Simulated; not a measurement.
## Pd: single-point calculation

Pd (P6₃/mmc, 4 atoms in the cell), computed with DFT PBEsol, scalar-relativistic, plane waves, PAW, no spin polarisation.

The structure derives from a Materials Project entry. It belongs to a series of runs on one base structure; here: structure listed in a database for this formula (P6_3/mmc, No. 194). Figures and captions count atoms from 1; the log counts them from 0 in places.

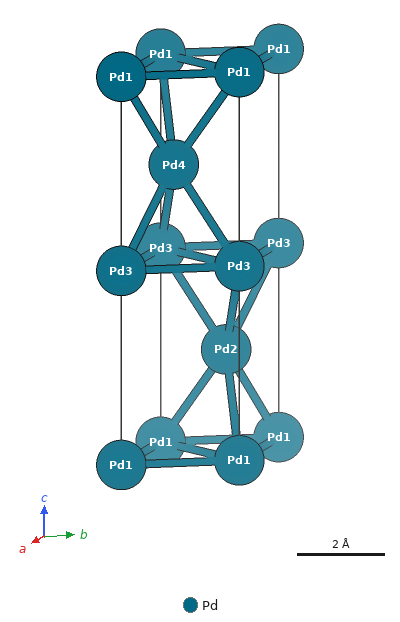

Figure 1. The structure (ball-and-stick view of the cell of the calculation, seen slightly off an axis; atoms are numbered from 1 in the order of the input).

**Key numbers**

```csv
quantity,value
outcome,converged
space group (tolerance 0.01 Å),P6₃/mmc (194)
electrons treated,72
free energy,−27626.5186 eV
Fermi energy,19.111 eV
gap on the k-point mesh,none (metallic)
pressure,−6.12 GPa
largest force (length of the vector),under 0.001 eV/Å
hardware,"1 thread of an x86-64 CPU, shared host"
wall time,1.5 s
peak memory,0.44 GiB
```

**Remarks**

The cell is under a tension of 6.1 GPa at this level, so it is not at its equilibrium volume.

**The input**
```yaml
crystal:
  lattice:
    - [2.7625616691, 0.0, 0.0]
    - [-1.3812808346, 2.392448585, 0.0]
    - [0.0, 0.0, 9.11839409]
  atoms:
    - { symbol: Pd, position: [0.0, 0.0, 0.0] }
    - { symbol: Pd, position: [0.33333333, 0.66666667, 0.25] }
    - { symbol: Pd, position: [0.0, 0.0, 0.5] }
    - { symbol: Pd, position: [0.66666667, 0.33333333, 0.75] }
basis:
  ecutwfc: 420
kpoints:
  mp_grid: { grid: [9, 9, 2] }
hamiltonian:
  xc: pbesol
scf:
  occupations: { method: gaussian, width: 0.1 }
  lower_state_search: "off"
output:
  forces: true
  stress: true
  eigenvalues: true
```

**The program's output**
```
Engine: dft, x86_64-unknown-linux-gnu
Pseudopotentials: kind: paw
Pseudopotential: Pd, paw, valence charge 18, recommended cutoff 420 eV (normal), Pd.paw
Functional definition: PBEsol
  exchange = pbesol_x
  correlation = pbesol_c
Crystal: 4 atoms, lattice volume = 60.266 Å³
Basis set: ecut = 420 eV, 1177 PW (Γ), exchange–correlation on 40×40×128 points (8 copies of the dense FFT grid, shifted against one another)
Bands: 44, of which v1, the nominal top of the filled ones, is band 36 counted from 1 (35 counted from 0)
Symmetry: 24 space group operations
Space group: P63/mmc (ITA 194), of the structure as read, at distance tolerance 3.9e-5 Å
k-points: 24 of 162
Non-local potential: Pd, projectors of the file, l = 0: 2, l = 1: 2, l = 2: 2, l = 3: 1
PAW form: soft (Blöchl's): semilocal exchange-correlation on the pseudo side does not see the compensation charge
PAW frozen core: Pd, regenerated for the run's functional, and the local potential with it (the file was generated under x = pbe(κ = 0.804, μ = 0.2195149727645171), c = pbe(β = 0.06672455060314922))
PAW one-centre angular grid: Pd, 590 points (default); XC on 64 Gauss nodes
Initial density: superposition of atomic densities (neutral atoms: chi_scale 0, normalization atom), corrected by the library's trained network
Initial wavefunctions: pseudopotential atomic-orbital guess
Functional: x = pbesol(κ = 0.804, μ = 0.12345679012345678), c = pbesol(β = 0.046)
SCF iter   1: F=—  HF=-27626.535032 eV  |F-HF|=—  |Δ(HF+E_count)|=         —  Δρ=1.19e-2  dr2=7.34e-2  ethr=1.77e-3  ⟨swp⟩=5.8  Hψ=3904  notcnv=0  defer=14
preconditioner: auto → Kerker (q_TF=auto, 2.810 Å⁻¹)  [metal: Δε(μ)=0.027 eV  Ē_g=9.066 eV  σ=0.100 eV  W_gap=0.15  n_scr=26 (ndim 8)  ℏωp=30.3 eV  f_vac=0.000  D(μ)=11.96/eV (n_scr^D=226)]
SCF iter   2: F=—  HF=-27626.521476 eV  |F-HF|=—  |Δ(HF+E_count)|=   1.36e-2  Δρ=4.85e-3  dr2=1.30e-2  ethr=1.02e-4  ⟨swp⟩=1.5  Hψ=1380  notcnv=0  defer=14
SCF iter   3: F=—  HF=-27626.518662 eV  |F-HF|=—  |Δ(HF+E_count)|=   2.81e-3  Δρ=9.21e-4  dr2=7.43e-4  ethr=1.81e-5  ⟨swp⟩=2.5  Hψ=1431  notcnv=0  defer=14
SCF iter   4: F=—  HF=-27626.518574 eV  |F-HF|=—  |Δ(HF+E_count)|=   8.79e-5  Δρ=2.44e-4  dr2=3.95e-5  ethr=1.03e-6  ⟨swp⟩=1.5  Hψ=1144  notcnv=0  defer=14
SCF iter   5: F=—  HF=-27626.518593 eV  |F-HF|=—  |Δ(HF+E_count)|=   1.82e-5  Δρ=8.78e-5  dr2=9.93e-6  ethr=5.49e-8  ⟨swp⟩=2.5  Hψ=1666  notcnv=0  defer=14
SCF iter   6: F=—  HF=-27626.518592 eV  |F-HF|=—  |Δ(HF+E_count)|=   5.69e-7  Δρ=2.49e-5  dr2=2.32e-7  ethr=1.38e-8  ⟨swp⟩=1.0  Hψ=997  notcnv=0  defer=14
SCF iter   7: F=-27626.518592 eV  HF=-27626.518592 eV  |F-HF|=3.13e-8  |Δ(HF+E_count)|=   3.01e-8  Δρ=6.45e-6  dr2=3.86e-8  ethr=1.39e-10  ⟨swp⟩=8.0  Hψ=3959  notcnv=0
SCF 1 converged in 7 iterations: F = -27626.518592 eV  dr2 = 3.86e-8
  greatest PAW one-centre occupation: 0.999 electrons in one spin orbital (limit 2), on the Pd atom at site 2 (counted from 0), in its partial waves of l = 0
```

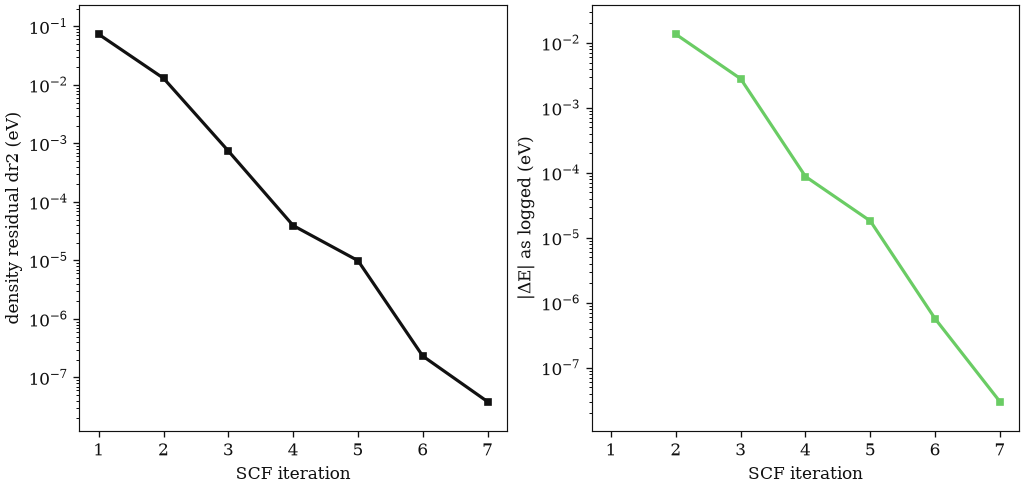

Figure 2. Convergence of the self-consistent field: density residual dr2 and size of the energy change against the SCF iteration. The residual falls at every step.

```
SCF converged after 7 iterations
Free energy (F): -27626.518592 eV
Harris-Foulkes:  -27626.518592 eV  (|F-HF|=3.13e-8)
Internal energy: -27626.457061 eV  (E = F + TS)
E sigma→0 (E₀):  -27626.487826 eV
Entropy (-TS):   -0.061531 eV (-15.383 meV/atom)
Fermi energy:    19.110570 eV
--- Per-component energies (eV) ---
  E_band       = -591.446555
  E_kinetic    = 2051.044750
  E_local      = -7113.094962  (includes V_loc(G=0)·N_el)
  E_nonlocal   = 877.139890
  E_hartree    = 2877.202373
  E_xc         = -669.582488
  E_vxc        = -843.161368  (∫ρ·V_xc dr)
  E_paw        = -14738.963204  (= ΣΔE_a)
  E_vpaw       = -1317.772654  (= ΣTr[D̂ρ^β])
  E_aug_tail   = 0.000898  (compensation charges beyond the density's cutoff)
  E_ewald      = -10911.414414
  E_core_change = 1.210096  (= ΣΔE_core)
  E_smearing   = -0.061531  (= −TS)
  E_closure    = -0.000000  (closes the sum)
  Σ components = -27626.518592   (vs F -27626.518592, Δ=0.00e0)
--- Forces (eV/Å), atoms counted from 1 ---
  atom   1  Pd    -0.00000000     0.00000000     0.00000000
  atom   2  Pd    -0.00000000    -0.00000000     0.00000000
  atom   3  Pd     0.00000000    -0.00000000     0.00000000
  atom   4  Pd    -0.00000000     0.00000000     0.00000000
  max |Σ_I F_I| component: 1.62e-17 eV/Å
--- Stress (GPa, compression-positive) ---
       -5.950810      -0.000000       0.000000
       -0.000000      -5.950810       0.000000
        0.000000       0.000000      -6.464085
  P = ⅓ Tr σ = -6.1219 GPa (-61.219 kbar)
--- Band table (eV; the first three rows and the last of 24) ---
  k-point 0: bands = ["-64.9135", "-64.8993", "-64.8739", "-64.8597", "-30.8128", "-30.6510", "-30.6027", "-30.4956", "-30.4956", "-30.4754", "-30.4754", "-30.4623", "-30.4623", "-30.4420", "-30.4420", "-30.4375", "12.0035", "13.6568", "13.6682", "13.8998", "16.2333", "16.2598", "16.2779", "16.3127", "16.3127", "16.3403", "16.3403", "16.6117", "16.6117", "16.6845", "16.6845", "17.6318", "17.6318", "18.0725", "18.0725", "18.4195", "18.4195", "18.9771", "18.9771", "19.9551", "26.0114", "33.0036", "33.1698", "35.8213"]
  k-point 1: bands = ["-64.9076", "-64.9076", "-64.8656", "-64.8656", "-30.7598", "-30.7598", "-30.4922", "-30.4922", "-30.4883", "-30.4883", "-30.4883", "-30.4883", "-30.4493", "-30.4493", "-30.4493", "-30.4493", "12.5342", "12.5342", "13.9689", "13.9689", "16.1169", "16.1169", "16.4080", "16.4080", "16.4080", "16.4080", "16.5338", "16.5338", "16.5338", "16.5338", "17.8448", "17.8448", "17.8448", "17.8448", "18.1285", "18.1285", "18.7375", "18.7375", "18.7375", "18.7375", "28.6505", "28.6505", "35.7985", "35.7985"]
  k-point 2: bands = ["-64.9083", "-64.8953", "-64.8699", "-64.8567", "-30.7984", "-30.6540", "-30.6104", "-30.5302", "-30.5066", "-30.5001", "-30.4905", "-30.4842", "-30.4778", "-30.4711", "-30.4485", "-30.4428", "12.3926", "13.9991", "14.0137", "14.1770", "15.7982", "15.9896", "16.1590", "16.1606", "16.2153", "16.5307", "16.5463", "16.6430", "16.8021", "16.8621", "16.9155", "17.3264", "17.4436", "17.7753", "18.1292", "18.3884", "18.5055", "18.6409", "19.0122", "21.5922", "26.0117", "33.2800", "33.4014", "35.8906"]
  k-point 23: bands = ["-64.8602", "-64.8602", "-64.8348", "-64.8348", "-30.7408", "-30.7408", "-30.7214", "-30.7214", "-30.6750", "-30.6750", "-30.6712", "-30.6712", "-30.5558", "-30.5558", "-30.5244", "-30.5244", "14.7871", "14.7871", "15.1985", "15.1985", "15.4588", "15.4588", "15.6503", "15.6503", "16.2948", "16.2948", "16.3084", "16.3084", "17.3560", "17.3560", "17.8641", "17.8641", "18.7709", "18.7709", "18.9359", "18.9359", "25.2633", "25.2633", "25.3895", "25.3895", "25.9322", "25.9322", "29.0624", "29.0624"]
```

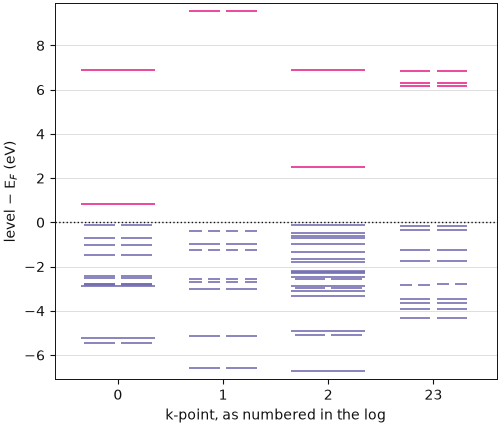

Figure 3. Kohn–Sham levels near the Fermi level (dotted) at the few k-points that the log prints; levels within 0.02 eV of each other stand side by side. The system is metallic on the full mesh.
